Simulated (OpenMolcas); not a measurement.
**Pr⁴⁺: multiconfigurational calculation**

Pr⁴⁺, among 6 point charges of −0.5 e at 2.64 Å, trigonal prism (D3h), axial distortion 1.02, whose field is part of the energies. Computed at this level: state-averaged CASSCF, active space 1 electron in the shell 4f, basis ANO-RCC-VDZP, DKH2 scalar Hamiltonian, spin-orbit coupling by RASSI with atomic mean-field integrals (OpenMolcas).

### Results in brief

```
                                 quantity                                                                 value
                                  outcome                                                             converged
      energy of the lowest spin-free term                                                   −9229.50888 hartree
    energy of the lowest spin-orbit level                                                   −9229.51694 hartree
largest spread among components of a term                                                              0.0 cm⁻¹
                                 hardware  1 thread of Arm Neoverse V2, 24 GiB of memory available, shared host
                                wall time                                                                 2.4 s
```

### Notes

Limits: point charges have no covalency.

### The input
```
&GATEWAY
Coord
1

Pr 0.0 0.0 0.0
Basis=ANO-RCC-VDZP
Group=NoSym
NoMove
AngMom=0.0 0.0 0.0
AMFI
XField
6 Angstrom 0
2.024784 0.000000 1.694063 -0.500000
-1.012392 1.753514 1.694063 -0.500000
-1.012392 -1.753514 1.694063 -0.500000
2.024784 0.000000 -1.694063 -0.500000
-1.012392 1.753514 -1.694063 -0.500000
-1.012392 -1.753514 -1.694063 -0.500000
&SEWARD
&RASSCF
FileOrb=start.orb
Symmetry=1
Spin=2
nActEl=1 0 0
Inactive=27
Ras2=7
CIRoot=7 7 1
SDav=7
CIMx=300
Iter=120 100
PrWF=0.3
OrbListing=Nothing
MaxOrb=0
>>> COPY $Project.JobIph JOB001
&RASSI
NrOfJobIphs=1 7
1 2 3 4 5 6 7
IphNames
JOB001
EJob
SpinOrbit
DIPRint=1.0
SOCoupling=1000.0
Subsets=2
Property=9
'ANGMOM' 1 'ANGMOM' 2 'ANGMOM' 3 'MLTPL  1' 1 'MLTPL  1' 2 'MLTPL  1' 3
'AMFI' 1 'AMFI' 2 'AMFI' 3
SOProperty=3
'ANGMOM' 1 'ANGMOM' 2 'ANGMOM' 3
```

The file start.orb holds starting orbitals from an earlier step. A driver script formed the levels outside the program, from RASSI's spin-orbit matrix and the active-space energies, averaged over the components of each term or state.

Run as:
```bash
OMP_NUM_THREADS=1 MOLCAS_MEM=2252 MOLCAS_PROJECT=a pymolcas a.inp > a.log  # once for each step of the input, in one work folder
```

### Output (extracts)
```
--- SEWARD ---
Basis set label: PR.ANO-RCC...7S6P4D2F1G.

      Electronic valence basis set:
      ------------------
      Associated Effective Charge  59.000000 au
      Associated Actual Charge     59.000000 au
      Nuclear Model: Point charge

      Shell  nPrim  nBasis  Cartesian Spherical Contaminant
         s      25       7        X
         p      22       6        X
         d      15       4                 X
         f      11       2                 X
         g       4       1                 X
                  Relativistic Douglas-Kroll-Hess integrals:
                    - DKH order of Hamiltonian: 2
                    - DKH order of Properties : 0
                  Atomic mean-field integrals
--- RASSCF ---
Wave function specifications:
      -----------------------------

      Number of closed shell electrons          54
      Number of electrons in active shells       1
      Max number of holes in RAS1 space          0
      Max nr of electrons in RAS3 space          0
      Number of inactive orbitals               27
      Number of active orbitals                  7
      Number of secondary orbitals              34
      Spin quantum number                      0.5
      State symmetry                             1
Orbital specifications:
      -----------------------

      Symmetry species                           1
                                                 a
      Frozen orbitals                            0
      Inactive orbitals                         27
      Active orbitals                            7
      RAS1 orbitals                              0
      RAS2 orbitals                              7
      RAS3 orbitals                              0
      Secondary orbitals                        34
      Deleted orbitals                           0
      Number of basis functions                 68
      Number of CSFs                             7
      Number of root(s) required                 7
      Iter CI   SX   CI       RASSCF       Energy    max ROT     max BLB   max BLB  Level Ln srch  Step   QN
          iter iter root      energy       change     param      element    value   shift minimum  type update
 Nr of preliminary CI iterations:   1
      Total energies have been shifted. Add                -9000.00 au
        1   1    8    0  -229.20279078    0.00E+00  -1.77E-01*  27  42 1 -4.53E-01*  0.01   0.00    SX    NO
        2   1    6    0  -229.49764977   -2.95E-01*  5.69E-02   21  50 1  8.88E-02*  0.33   0.00    SX    NO
        3   1    6    0  -229.50775712   -1.01E-02*  1.14E-02   27  39 1  1.50E-02*  0.27   0.00    SX    NO
        4   1    5    0  -229.50824875   -4.92E-04* -3.04E-03   21  50 1  3.99E-03*  0.29   0.00    SX    NO
        5   1    5    0  -229.50827564   -2.69E-05* -4.21E-04   27  39 1  8.75E-04*  0.29   0.91    QN   YES
        6   1    5    0  -229.50827726   -1.62E-06* -1.64E-04   27  39 1  1.55E-04*  0.29   1.16    QN   YES
        7   1    4    0  -229.50827732   -6.38E-08* -9.96E-05   26  30 1  4.52E-05   0.29   1.04    QN   YES
        8   1    4    0  -229.50827733   -6.74E-09   2.77E-05   27  39 1 -2.08E-05   0.29   1.10    QN   YES
      Convergence after  8 iterations
        9   1    4    0  -229.50827733   -1.49E-09   2.77E-05   27  31 1 -5.38E-06   0.29   1.10    QN   YES
      Natural orbitals and occupation numbers for root  1
      sym 1:   1.000000   0.000000   0.000000   0.000000  -0.000000   0.000000   0.000000
      Natural orbitals and occupation numbers for root  2
      sym 1:  -0.000000  -0.000000  -0.000000   1.000000  -0.000000  -0.000000   0.000000
      Natural orbitals and occupation numbers for root  3
      sym 1:   0.000000   1.000000  -0.000000   0.000000   0.000000   0.000000   0.000000
::    RASSCF root number  1 Total energy:  -9229.50887783
::    RASSCF root number  2 Total energy:  -9229.50885319
::    RASSCF root number  3 Total energy:  -9229.50809409
::    RASSCF root number  4 Total energy:  -9229.50809409
::    RASSCF root number  5 Total energy:  -9229.50802199
::    RASSCF root number  6 Total energy:  -9229.50800006
::    RASSCF root number  7 Total energy:  -9229.50800006
--- RASSI ---
SPIN-FREE ENERGIES:
  (Shifted by EMIN (a.u.) =      -9229.5088778338)

 SF State       Relative EMIN(au)   Rel lowest level(eV)    D:o, cm**(-1)      L_eff

     1             0.0000000000        0.0000000000              0.0000         3.0
     2             0.0000246391        0.0006704653              5.4077         3.0
     3             0.0007837421        0.0213267102            172.0115         3.0
     4             0.0007837421        0.0213267102            172.0115         3.0
     5             0.0008558441        0.0232887033            187.8361         3.0
     6             0.0008777735        0.0238854344            192.6490         3.0
     7             0.0008777735        0.0238854344            192.6490         3.0
     Dipole printing threshold changed to   1.00000000E+00

++ Dipole transition strengths (spin-free states):
   -----------------------------------------------
     for osc. strength at least  1.00000000E+00

  ( Max oscillator strength is only    2.3625509504344305E-010 )
--
Eigenvalues of complex Hamiltonian:
   -----------------------------------
  (Shifted by EMIN (a.u.) =      -9229.5088778338)

 SO State       Relative EMIN(au)   Rel lowest level(eV)    D:o, cm**(-1)     J-value

     1            -0.0080668193        0.0000000000              0.0000         1.2
     2            -0.0080668193        0.0000000000              0.0000         1.2
     3            -0.0073793215        0.0187077667            150.8883         2.1
     4            -0.0073793215        0.0187077667            150.8883         2.1
     5            -0.0073219771        0.0202681879            163.4740         2.5
     6            -0.0073219771        0.0202681879            163.4740         2.5
     7             0.0061499611        0.3868583019           3120.2226         1.4
     8             0.0061499611        0.3868583019           3120.2226         1.4
     9             0.0068200901        0.4050934394           3267.2989         2.6
    10             0.0068200901        0.4050934394           3267.2989         2.6
    11             0.0069938228        0.4098209475           3305.4289         3.2
    12             0.0069938228        0.4098209475           3305.4289         3.2
    13             0.0070077585        0.4102001582           3308.4874         3.5
    14             0.0070077585        0.4102001582           3308.4874         3.5
Weights of the five most important spin-orbit-free states for each spin-orbit state.

 SO State  Total energy (au)           Spin-free states, spin, and weights
 -------------------------------------------------------------------------------------------------------
    1        -0.008067       1 0.5  0.4355    2 0.5  0.4340    3 0.5  0.0652    4 0.5  0.0652    5 0.5  0.0000
    2        -0.008067       1 0.5  0.4355    2 0.5  0.4340    3 0.5  0.0652    4 0.5  0.0652    5 0.5  0.0000
    3        -0.007379       4 0.5  0.3585    3 0.5  0.3585    6 0.5  0.1415    7 0.5  0.1415    5 0.5  0.0000
    4        -0.007379       4 0.5  0.3585    3 0.5  0.3585    6 0.5  0.1415    7 0.5  0.1415    5 0.5  0.0000
    5        -0.007322       5 0.5  0.4293    7 0.5  0.2853    6 0.5  0.2853    3 0.5  0.0000    4 0.5  0.0000
    6        -0.007322       5 0.5  0.4293    7 0.5  0.2853    6 0.5  0.2853    3 0.5  0.0000    4 0.5  0.0000
    7         0.006150       1 0.5  0.5016    2 0.5  0.4983    3 0.5  0.0000    4 0.5  0.0000    6 0.5  0.0000
    8         0.006150       1 0.5  0.5016    2 0.5  0.4983    3 0.5  0.0000    4 0.5  0.0000    6 0.5  0.0000
    9         0.006820       3 0.5  0.4348    4 0.5  0.4348    2 0.5  0.0676    1 0.5  0.0628    5 0.5  0.0000
   10         0.006820       3 0.5  0.4348    4 0.5  0.4348    2 0.5  0.0676    1 0.5  0.0628    5 0.5  0.0000
   11         0.006994       6 0.5  0.3585    7 0.5  0.3585    4 0.5  0.1415    3 0.5  0.1415    5 0.5  0.0000
   12         0.006994       6 0.5  0.3585    7 0.5  0.3585    4 0.5  0.1415    3 0.5  0.1415    5 0.5  0.0000
```

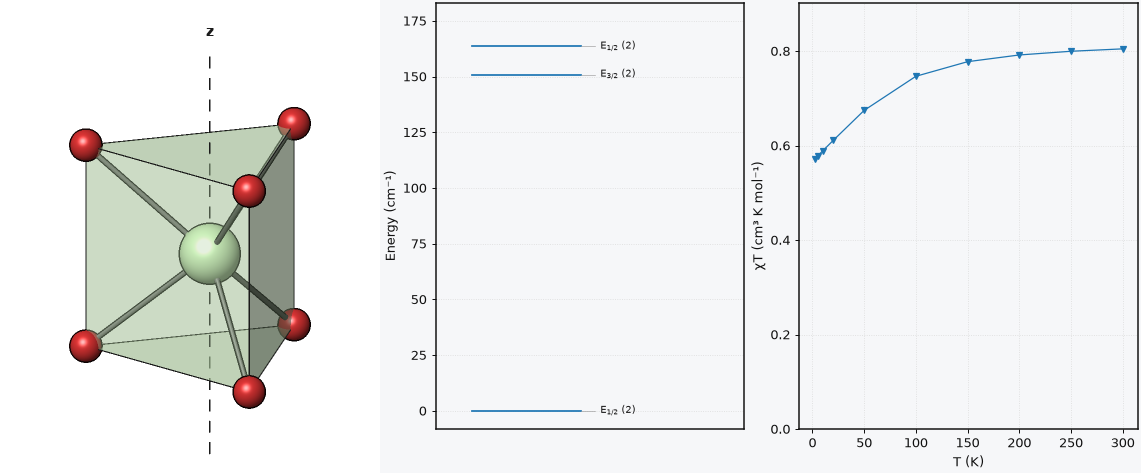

Pr⁴⁺ (4f) among 6 point charges of −0.5 e at 2.64 Å, arranged as: trigonal prism (D3h), axial distortion 1.02, with its levels and susceptibility. Labels give the representation in O, Td, D4 or D3 as the site allows (double group for half-integer spin) where it could be assigned and, in brackets, the degeneracy; spin-free states, where drawn, share the zero of the spin-orbit levels. Powder susceptibility by Van Vleck's formula. The ground level is E₁/₂, a Kramers doublet, 100 % from states of spin multiplicity 2, effective J = 2.50, with |mJ| = 5/2 the largest share (100 %). Its principal g values are 0.00, 0.00 and 4.26, easy-axis. The next level lies at 151 cm⁻¹ (E₃/₂). The lowest J multiplet spreads over 163 cm⁻¹. χT is 0.571 cm³ K mol⁻¹ at 2 K and 0.805 at 300 K, an effective moment of 2.54 μB.
